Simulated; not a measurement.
**Geometry relaxation, with input and output: Si6O (part 1 of 2)**

The run: geometry relaxation of Si6O (slab, 7 atoms in the cell). Method and program: DFT PBE, scalar-relativistic, plane waves, PAW, spin-polarised.

The structure derives from a Materials Project entry. The input holds or restrains some coordinates. Figures and captions count atoms from 1; the log counts them from 0 in places.

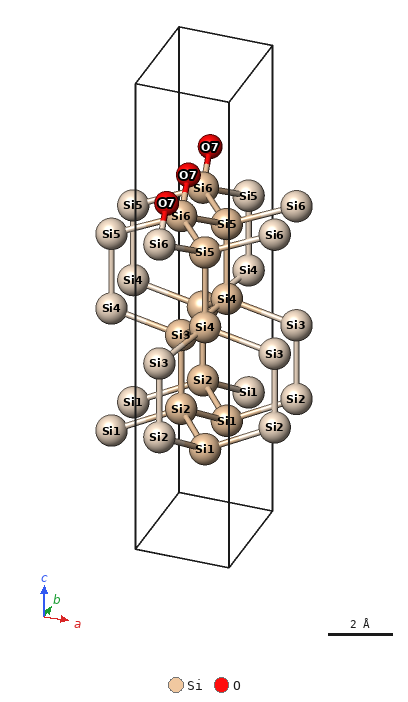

**Figure 1.** The input geometry (ball-and-stick view of the 1 × 2 repeat of the cell, with the vacuum cut short, seen slightly off an axis; neighbours outside the cell are drawn fainter; atoms are numbered from 1 in the order of the input).

### The input
```yaml
crystal:
  lattice:
    - [3.8512806261, 0.0, 0.0]
    - [-1.9256403131, 3.3353068593, 0.0]
    - [0.0, 0.0, 22.5327139716]
  atoms:
    - { symbol: Si, position: [0.6666666667, 0.3333333333, 0.1775196723] }
    - { symbol: Si, position: [0.3333333333, 0.6666666667, 0.213073034] }
    - { symbol: Si, position: [0.3333333333, 0.6666666667, 0.3187592658] }
    - { symbol: Si, position: [0.6666666667, 0.3333333333, 0.3526875901] }
    - { symbol: Si, position: [0.6666666667, 0.3333333333, 0.4598337302] }
    - { symbol: Si, position: [0.3333333333, 0.6666666667, 0.4896309422] }
    - { symbol: O, position: [0.3333333333, 1.0, 0.534955572], spin: 2.0 }
basis:
  ecutwfc: 420
kpoints:
  mp_grid: { grid: [9, 9, 1] }
hamiltonian:
  xc: pbe
scf:
  occupations: { method: gaussian, width: 0.05 }
output:
  forces: true
  eigenvalues: true
  populations: true
magnetization:
  spin_polarized: true
relax:
  adjacent_minimum: "off"
  f_tol: 0.025
  max_steps: 16
  constraints: [{ sites: [0, 1, 2, 3, 4, 5] }, { sites: [6], fix: xy }]
efield:
  axis: 3
  dipole_correction: true
  ramp_width: 0.04
```

Hardware: 1 thread of AMD EPYC (Zen 5), 64 GiB of memory available, shared host.

Launched with:
```bash
dft run input.yaml --threads 1 --pin off --max-ram 3072MiB --backend cpu --events-out ev --progress --plain --runs-dir out
```

### The program's output
```
Engine: dft, x86_64-unknown-linux-gnu
Pseudopotentials: kind: paw
Pseudopotential: Si, paw, valence charge 4, recommended cutoff 420 eV (normal), Si.paw
Pseudopotential: O, paw, valence charge 6, recommended cutoff 420 eV (normal), O.paw
Functional definition: PBE
  parameter kappa = 0.804
  parameter beta = 0.06672455060314922
  exchange = pbe_x(kappa = kappa, mu = beta*pi^2/3)
  correlation = pbe_c(beta = beta)
Crystal: 7 atoms, lattice volume = 289.437 Å³
Basis set: ecut = 420 eV, 5667 PW (Γ), exchange–correlation on 54×54×320 points (8 copies of the dense FFT grid, shifted against one another)
Bands: 23, of which v1, the nominal top of the filled ones, is band 15 counted from 1 (14 counted from 0)
Symmetry: 1 space group operations
k-points: 41 of 81 (time reversal used)
Non-local potential: Si, projectors of the file, l = 0: 2, l = 1: 2, l = 2: 2
Non-local potential: O, projectors of the file, l = 0: 2, l = 1: 2, l = 2: 1
PAW form: soft (Blöchl's): semilocal exchange-correlation on the pseudo side does not see the compensation charge
PAW one-centre angular grid: Si, 110 points (default); XC on 64 Gauss nodes
PAW one-centre angular grid: O, 110 points (default); XC on 64 Gauss nodes
Initial density: superposition of atomic densities (neutral atoms: chi_scale 0, normalization atom)
Starting moments: Σ|m| = 2 μB on 1 of 7 sites
Initial wavefunctions: pseudopotential atomic-orbital guess
Functional: x = pbe(κ = 0.804, μ = 0.2195149727645171), c = pbe(β = 0.06672455060314922)
SCF iter   1: F=—  HF=-4380.276397 eV  |F-HF|=—  |Δ(HF+E_count)|=         —  Δρ=5.52e-2 (↑1.89e-2 ↓5.52e-2)  dr2=2.03e1  dr2_m=2.53e0  M=0.100 μB ∫|m|=0.502 μB  β_m=0.30  ethr=3.10e-3  p=0.000 e·Å  D=4.41e-8 V/Å  ΔV_dip=-0.00 eV  dr2_dipole=8.10e0  V_vac-E_F(+/−)=6.50/6.50 eV  ⟨swp⟩=10.5  Hψ=14011  notcnv=0
efield: sawtooth ramp at fractional position 0.8362 (placed from the atoms, in the widest stretch of the axis that holds none; the zero of the levels goes with the place), width 0.0400; the density the first Hamiltonian is built on has a dipole p = 0.000 e·Å; the dipole correction subtracts the counter field D = 4.41e-8 V/Å, which shifts the + side's vacuum level by -0.00 eV against the − side's; the planar-averaged density in the ramp window peaks in size at 1.1e-6 e/Å³
preconditioner: auto → LDOS  [metal: Δε(μ)=0.024 eV  Ē_g=8.308 eV  σ=0.050 eV  W_gap=0.27  n_scr=12 (ndim 8)  ℏωp=11.5 eV  f_vac=0.480  D(μ)=2.23/eV (n_scr^D=8)]
spin=Collinear: LDOS preconditioning applied to the charge; magnetization (m = ρ↑ − ρ↓) channel mixes plain (no charge-response kernel on spin).
SCF iter   2: F=—  HF=-4379.487173 eV  |F-HF|=—  |Δ(HF+E_count)|=   7.89e-1  Δρ=3.57e-2 (↑1.44e-2 ↓3.57e-2)  dr2=1.03e1  dr2_m=1.20e0  M=0.151 μB ∫|m|=0.500 μB  β_m=0.30  ethr=3.10e-3  p=0.004 e·Å  D=2.64e-3 V/Å  ΔV_dip=-0.06 eV  dr2_dipole=4.97e0  V_vac-E_F(+/−)=6.03/6.09 eV  ⟨swp⟩=2.2  Hψ=4061  notcnv=0  defer=178  κ⁻¹=1.0e0(r=1)
SCF iter   3: F=—  HF=-4379.046944 eV  |F-HF|=—  |Δ(HF+E_count)|=   4.40e-1  Δρ=2.37e-2 (↑2.37e-2 ↓6.96e-3)  dr2=3.97e0  dr2_m=4.66e-1  M=0.295 μB ∫|m|=0.609 μB  β_m=0.30  ethr=3.10e-3  p=-0.066 e·Å  D=-4.13e-2 V/Å  ΔV_dip=0.93 eV  dr2_dipole=1.69e0  V_vac-E_F(+/−)=5.89/4.96 eV  ⟨swp⟩=3.2  Hψ=4191  notcnv=0  defer=176  κ⁻¹=8.4e-3(r=2)
SCF iter   4: F=—  HF=-4379.016135 eV  |F-HF|=—  |Δ(HF+E_count)|=   3.08e-2  Δρ=1.17e-2 (↑1.13e-2 ↓1.17e-2)  dr2=1.72e-1  dr2_m=3.20e-1  M=0.271 μB ∫|m|=0.547 μB  β_m=0.30  ethr=3.10e-3  p=-0.044 e·Å  D=-2.74e-2 V/Å  ΔV_dip=0.62 eV  dr2_dipole=4.25e-2  V_vac-E_F(+/−)=5.97/5.35 eV  ⟨swp⟩=2.4  Hψ=4008  notcnv=0  defer=180  κ⁻¹=5.7e-4(r=3)
SCF iter   5: F=—  HF=-4379.085122 eV  |F-HF|=—  |Δ(HF+E_count)|=   6.90e-2  Δρ=8.96e-3 (↑8.96e-3 ↓7.80e-3)  dr2=7.41e-2  dr2_m=1.82e-1  M=0.249 μB ∫|m|=0.524 μB  β_m=0.30  ethr=5.75e-4  p=-0.066 e·Å  D=-4.11e-2 V/Å  ΔV_dip=0.92 eV  dr2_dipole=1.16e-2  V_vac-E_F(+/−)=6.08/5.16 eV  ⟨swp⟩=2.3  Hψ=2481  notcnv=0  defer=183  κ⁻¹=2.0e-4(r=4)
SCF iter   6: F=—  HF=-4379.133490 eV  |F-HF|=—  |Δ(HF+E_count)|=   4.84e-2  Δρ=6.62e-3 (↑6.62e-3 ↓6.42e-3)  dr2=2.28e-2  dr2_m=1.12e-1  M=0.212 μB ∫|m|=0.497 μB  β_m=0.30  ethr=2.47e-4  p=-0.074 e·Å  D=-4.63e-2 V/Å  ΔV_dip=1.04 eV  dr2_dipole=2.65e-3  V_vac-E_F(+/−)=6.11/5.07 eV  ⟨swp⟩=2.2  Hψ=2636  notcnv=0  defer=183  κ⁻¹=1.6e-5(r=5)
SCF iter   7: F=—  HF=-4379.153974 eV  |F-HF|=—  |Δ(HF+E_count)|=   2.05e-2  Δρ=5.62e-3 (↑4.84e-3 ↓5.62e-3)  dr2=2.03e-2  dr2_m=7.22e-2  M=0.166 μB ∫|m|=0.472 μB  β_m=0.30  ethr=7.62e-5  p=-0.081 e·Å  D=-5.04e-2 V/Å  ΔV_dip=1.14 eV  dr2_dipole=1.37e-2  V_vac-E_F(+/−)=6.13/4.99 eV  ⟨swp⟩=2.5  Hψ=2817  notcnv=0  defer=183  κ⁻¹=2.2e-6(r=6)
SCF iter   8: F=—  HF=-4379.168765 eV  |F-HF|=—  |Δ(HF+E_count)|=   1.48e-2  Δρ=4.16e-3 (↑4.16e-3 ↓4.06e-3)  dr2=1.20e-3  dr2_m=4.48e-2  M=0.132 μB ∫|m|=0.462 μB  β_m=0.48  ethr=6.77e-5  p=-0.090 e·Å  D=-5.64e-2 V/Å  ΔV_dip=1.27 eV  dr2_dipole=2.27e-4  V_vac-E_F(+/−)=6.18/4.91 eV  ⟨swp⟩=1.6  Hψ=2210  notcnv=0  defer=183
Mixer restart at iter 8: flushing history
spin-set hold released at iteration 8 (site moments contracting): the magnetisation degrees of freedom join the quasi-Newton model from the next iteration; the mixer history was flushed
SCF iter   9: F=—  HF=-4379.181480 eV  |F-HF|=—  |Δ(HF+E_count)|=   1.27e-2  Δρ=2.78e-3 (↑2.73e-3 ↓2.78e-3)  dr2=2.37e-3  dr2_m=2.00e-2  M=0.069 μB ∫|m|=0.459 μB  β_m=0.63  ethr=4.02e-6  p=-0.090 e·Å  D=-5.65e-2 V/Å  ΔV_dip=1.27 eV  dr2_dipole=1.20e-3  V_vac-E_F(+/−)=6.18/4.91 eV  ⟨swp⟩=2.0  Hψ=3197  notcnv=0  defer=180
density mixer auto → msr1: a metal under ldos (density of states about μ 0.83 of a free-electron gas's, 12 screened modes)
SCF iter  10: F=—  HF=-4379.198620 eV  |F-HF|=—  |Δ(HF+E_count)|=   1.71e-2  Δρ=9.24e-4 (↑8.91e-4 ↓9.24e-4)  dr2=4.63e-3  dr2_m=2.10e-3  M=-0.160 μB ∫|m|=0.503 μB  β_m=0.81  ethr=4.02e-6  p=-0.092 e·Å  D=-5.74e-2 V/Å  ΔV_dip=1.29 eV  dr2_dipole=2.89e-3  V_vac-E_F(+/−)=6.19/4.89 eV  ⟨swp⟩=3.2  Hψ=4021  notcnv=0  defer=180
SCF iter  11: F=—  HF=-4379.220092 eV  |F-HF|=—  |Δ(HF+E_count)|=   2.15e-2  Δρ=9.19e-4 (↑9.19e-4 ↓8.58e-4)  dr2=1.17e-2  dr2_m=1.76e-3  M=-0.510 μB ∫|m|=0.678 μB  β_m=0.91  ethr=4.02e-6  p=-0.095 e·Å  D=-5.94e-2 V/Å  ΔV_dip=1.34 eV  dr2_dipole=6.97e-3  V_vac-E_F(+/−)=6.21/4.87 eV  ⟨swp⟩=3.1  Hψ=4604  notcnv=0  defer=175
SCF iter  12: F=—  HF=-4379.228740 eV  |F-HF|=—  |Δ(HF+E_count)|=   8.65e-3  Δρ=6.88e-4 (↑6.88e-4 ↓4.05e-4)  dr2=1.56e-2  dr2_m=4.87e-4  M=-0.603 μB ∫|m|=0.747 μB  β_m=0.95  ethr=4.02e-6  p=-0.098 e·Å  D=-6.11e-2 V/Å  ΔV_dip=1.38 eV  dr2_dipole=9.52e-3  V_vac-E_F(+/−)=6.20/4.83 eV  ⟨swp⟩=3.0  Hψ=3531  notcnv=0  defer=171
SCF iter  13: F=—  HF=-4379.222931 eV  |F-HF|=—  |Δ(HF+E_count)|=   5.81e-3  Δρ=8.88e-4 (↑7.34e-4 ↓8.88e-4)  dr2=2.13e-3  dr2_m=1.44e-3  M=-0.519 μB ∫|m|=0.704 μB  β_m=0.87  ethr=4.02e-6  p=-0.100 e·Å  D=-6.23e-2 V/Å  ΔV_dip=1.40 eV  dr2_dipole=5.61e-5  V_vac-E_F(+/−)=6.22/4.82 eV  ⟨swp⟩=2.2  Hψ=3162  notcnv=0  defer=179
SCF iter  14: F=—  HF=-4379.228029 eV  |F-HF|=—  |Δ(HF+E_count)|=   5.10e-3  Δρ=5.00e-4 (↑4.37e-4 ↓5.00e-4)  dr2=2.80e-4  dr2_m=5.52e-4  M=-0.564 μB ∫|m|=0.757 μB  β_m=0.94  ethr=4.02e-6  p=-0.102 e·Å  D=-6.38e-2 V/Å  ΔV_dip=1.44 eV  dr2_dipole=1.24e-5  V_vac-E_F(+/−)=6.22/4.78 eV  ⟨swp⟩=2.3  Hψ=3021  notcnv=0  defer=179
SCF iter  15: F=—  HF=-4379.231104 eV  |F-HF|=—  |Δ(HF+E_count)|=   3.08e-3  Δρ=8.92e-5 (↑8.53e-5 ↓8.92e-5)  dr2=9.99e-5  dr2_m=8.52e-6  M=-0.627 μB ∫|m|=0.817 μB  β_m=0.89  ethr=9.33e-7  p=-0.105 e·Å  D=-6.58e-2 V/Å  ΔV_dip=1.48 eV  dr2_dipole=2.95e-5  V_vac-E_F(+/−)=6.23/4.74 eV  ⟨swp⟩=3.0  Hψ=4136  notcnv=0  defer=179
SCF iter  16: F=—  HF=-4379.231107 eV  |F-HF|=—  |Δ(HF+E_count)|=   3.17e-6  Δρ=4.90e-5 (↑4.58e-5 ↓4.90e-5)  dr2=6.45e-6  dr2_m=5.38e-6  M=-0.632 μB ∫|m|=0.827 μB  β_m=0.89  ethr=5.21e-8  p=-0.106 e·Å  D=-6.61e-2 V/Å  ΔV_dip=1.49 eV  dr2_dipole=3.87e-8  V_vac-E_F(+/−)=6.23/4.74 eV  ⟨swp⟩=14.4  Hψ=14301  notcnv=0
SCF iter  17: F=—  HF=-4379.231127 eV  |F-HF|=—  |Δ(HF+E_count)|=   2.02e-5  Δρ=1.93e-5 (↑1.79e-5 ↓1.93e-5)  dr2=2.00e-6  dr2_m=8.12e-7  M=-0.625 μB ∫|m|=0.823 μB  β_m=0.84  ethr=2.15e-8  p=-0.105 e·Å  D=-6.59e-2 V/Å  ΔV_dip=1.49 eV  dr2_dipole=8.61e-7  V_vac-E_F(+/−)=6.23/4.74 eV  ⟨swp⟩=8.8  Hψ=9596  notcnv=0
SCF iter  18: F=—  HF=-4379.231130 eV  |F-HF|=—  |Δ(HF+E_count)|=   2.79e-6  Δρ=1.25e-5 (↑1.06e-5 ↓1.25e-5)  dr2=3.09e-7  dr2_m=3.44e-7  M=-0.625 μB ∫|m|=0.824 μB  β_m=0.92  ethr=6.66e-9  p=-0.105 e·Å  D=-6.59e-2 V/Å  ΔV_dip=1.48 eV  dr2_dipole=1.11e-7  V_vac-E_F(+/−)=6.23/4.74 eV  ⟨swp⟩=5.5  Hψ=6946  notcnv=0
SCF iter  19: F=-4379.231132 eV  HF=-4379.231132 eV  |F-HF|=9.98e-8  |Δ(HF+E_count)|=   1.84e-6  Δρ=3.60e-6 (↑2.68e-6 ↓3.60e-6)  dr2=5.01e-8  dr2_m=2.22e-8  M=-0.626 μB ∫|m|=0.826 μB  ethr=1.03e-9  p=-0.105 e·Å  D=-6.59e-2 V/Å  ΔV_dip=1.49 eV  dr2_dipole=1.11e-8  V_vac-E_F(+/−)=6.23/4.74 eV  ⟨swp⟩=6.1  Hψ=7796  notcnv=0
SCF 1 converged in 19 iterations: F = -4379.231132 eV  dr2 = 5.01e-8
  greatest PAW one-centre occupation: 0.878 electrons in one spin orbital (limit 2), on the O atom at site 6 (counted from 0), in its partial waves of l = 0
relax step   1: F+E_penalty+E_count = -4379.23113181 eV  Δ(F+E_penalty+E_count) = +0.000e0 eV  max|allowed force component| = 2.966e-1 eV/Å  Δτ_max = 0.0000 Å  (19 SCF iters, dr2 threshold 1.56e-5 eV, accepted)
Initial density: handed on by an earlier stage of this run
Starting moments: Σ|m| = 2 μB on 1 of 7 sites; this step starts from the density that it was given
Initial wavefunctions: those handed on with the density
iter 1 solved again at ethr=2.86e-6 eV; its pass at ethr=3.10e-3 eV (dr2=8.59e-4 eV) is discarded
SCF iter   1: F=—  HF=-4379.232629 eV  |F-HF|=—  |Δ(HF+E_count)|=         —  Δρ=6.28e-4 (↑4.44e-4 ↓6.28e-4)  dr2=8.56e-4  dr2_m=6.73e-4  M=-0.626 μB ∫|m|=0.825 μB  β_m=1.20  ethr=2.86e-6  p=-0.105 e·Å  D=-6.59e-2 V/Å  ΔV_dip=1.49 eV  dr2_dipole=4.54e-4  V_vac-E_F(+/−)=6.22/4.73 eV  ⟨swp⟩=1.8  Hψ=6075  notcnv=0  defer=45
efield: sawtooth ramp at fractional position 0.8362 (handed on by an earlier solve), width 0.0400; the density the first Hamiltonian is built on has a dipole p = -0.105 e·Å; the dipole correction subtracts the counter field D = -6.59e-2 V/Å, which shifts the + side's vacuum level by +1.49 eV against the − side's; the planar-averaged density in the ramp window peaks in size at 1.3e-6 e/Å³
preconditioner: auto → LDOS  [metal: Δε(μ)=0.018 eV  Ē_g=7.766 eV  σ=0.050 eV  W_gap=0.20  n_scr=12 (ndim 8)  ℏωp=11.5 eV  f_vac=0.496  D(μ)=2.41/eV (n_scr^D=8)]
spin=Collinear: LDOS preconditioning applied to the charge; magnetization (m = ρ↑ − ρ↓) channel mixes plain (no charge-response kernel on spin).
SCF iter   2: F=—  HF=-4379.233025 eV  |F-HF|=—  |Δ(HF+E_count)|=   3.96e-4  Δρ=1.36e-4 (↑1.36e-4 ↓1.25e-4)  dr2=3.82e-4  dr2_m=1.80e-6  M=-0.627 μB ∫|m|=0.824 μB  β_m=0.31  ethr=2.85e-6  p=-0.104 e·Å  D=-6.52e-2 V/Å  ΔV_dip=1.47 eV  dr2_dipole=2.17e-4  V_vac-E_F(+/−)=6.21/4.74 eV  ⟨swp⟩=2.1  Hψ=2680  notcnv=0  defer=45
density mixer auto → msr1: a metal under ldos (density of states about μ 0.74 of a free-electron gas's, 12 screened modes)
SCF iter   3: F=—  HF=-4379.232968 eV  |F-HF|=—  |Δ(HF+E_count)|=   5.71e-5  Δρ=1.23e-4 (↑1.23e-4 ↓9.17e-5)  dr2=1.47e-4  dr2_m=1.66e-5  M=-0.627 μB ∫|m|=0.824 μB  β_m=0.59  ethr=1.27e-6  p=-0.104 e·Å  D=-6.47e-2 V/Å  ΔV_dip=1.46 eV  dr2_dipole=8.72e-5  V_vac-E_F(+/−)=6.20/4.74 eV  ⟨swp⟩=1.0  Hψ=1705  notcnv=0  defer=45
iter 4 did not close the SCF: its close was put off for a magnetic moment that had not settled (scf_convergence_deferred on its scf_iter line)
SCF iter   4: F=-4379.232967 eV  HF=-4379.232967 eV  |F-HF|=7.54e-7  |Δ(HF+E_count)|=   1.53e-6  Δρ=1.33e-5 (↑1.23e-5 ↓1.33e-5)  dr2=1.59e-6  dr2_m=1.02e-7  M=-0.628 μB ∫|m|=0.824 μB  β_m=0.69  ethr=1.83e-8  p=-0.102 e·Å  D=-6.40e-2 V/Å  ΔV_dip=1.44 eV  dr2_dipole=3.99e-7  V_vac-E_F(+/−)=6.18/4.74 eV  ⟨swp⟩=9.7  Hψ=10996  notcnv=0
iter 5 did not close the SCF: its close was put off for a magnetic moment that had not settled (scf_convergence_deferred on its scf_iter line)
SCF iter   5: F=-4379.232969 eV  HF=-4379.232968 eV  |F-HF|=2.68e-7  |Δ(HF+E_count)|=   1.61e-6  Δρ=5.55e-6 (↑4.14e-6 ↓5.55e-6)  dr2=1.34e-7  dr2_m=3.07e-8  M=-0.628 μB ∫|m|=0.824 μB  β_m=0.75  ethr=5.30e-9  p=-0.102 e·Å  D=-6.39e-2 V/Å  ΔV_dip=1.44 eV  dr2_dipole=1.93e-8  V_vac-E_F(+/−)=6.18/4.74 eV  ⟨swp⟩=3.9  Hψ=6539  notcnv=0
iter 6 did not close the SCF: its close was put off for a magnetic moment that had not settled (scf_convergence_deferred on its scf_iter line)
SCF iter   6: F=-4379.232969 eV  HF=-4379.232969 eV  |F-HF|=1.05e-7  |Δ(HF+E_count)|=   2.36e-7  Δρ=3.78e-6 (↑1.47e-6 ↓3.78e-6)  dr2=4.25e-8  dr2_m=1.28e-8  M=-0.628 μB ∫|m|=0.824 μB  β_m=0.81  ethr=4.45e-10  p=-0.102 e·Å  D=-6.39e-2 V/Å  ΔV_dip=1.44 eV  dr2_dipole=1.74e-9  V_vac-E_F(+/−)=6.18/4.74 eV  ⟨swp⟩=2.3  Hψ=5578  notcnv=0
SCF iter   7: F=-4379.232969 eV  HF=-4379.232969 eV  |F-HF|=8.20e-8  |Δ(HF+E_count)|=   5.71e-8  Δρ=1.39e-6 (↑1.24e-6 ↓1.39e-6)  dr2=5.42e-9  dr2_m=3.73e-9  M=-0.628 μB ∫|m|=0.824 μB  ethr=1.42e-10  p=-0.102 e·Å  D=-6.39e-2 V/Å  ΔV_dip=1.44 eV  dr2_dipole=8.43e-10  V_vac-E_F(+/−)=6.18/4.74 eV  ⟨swp⟩=1.7  Hψ=5630  notcnv=0
SCF 2 converged in 7 iterations: F = -4379.232969 eV  dr2 = 5.42e-9
relax step   2: F+E_penalty+E_count = -4379.23296865 eV  Δ(F+E_penalty+E_count) = -1.837e-3 eV  max|allowed force component| = 1.816e-1 eV/Å  Δτ_max = 0.0077 Å  (7 SCF iters, dr2 threshold 5.50e-6 eV, accepted)
```

The PBE relaxation behind this (7 atoms in its input) took 91 s of wall time on one thread of AMD EPYC 9R45 (Zen 5). The machine was shared, so the time is rough. The program was a development build.
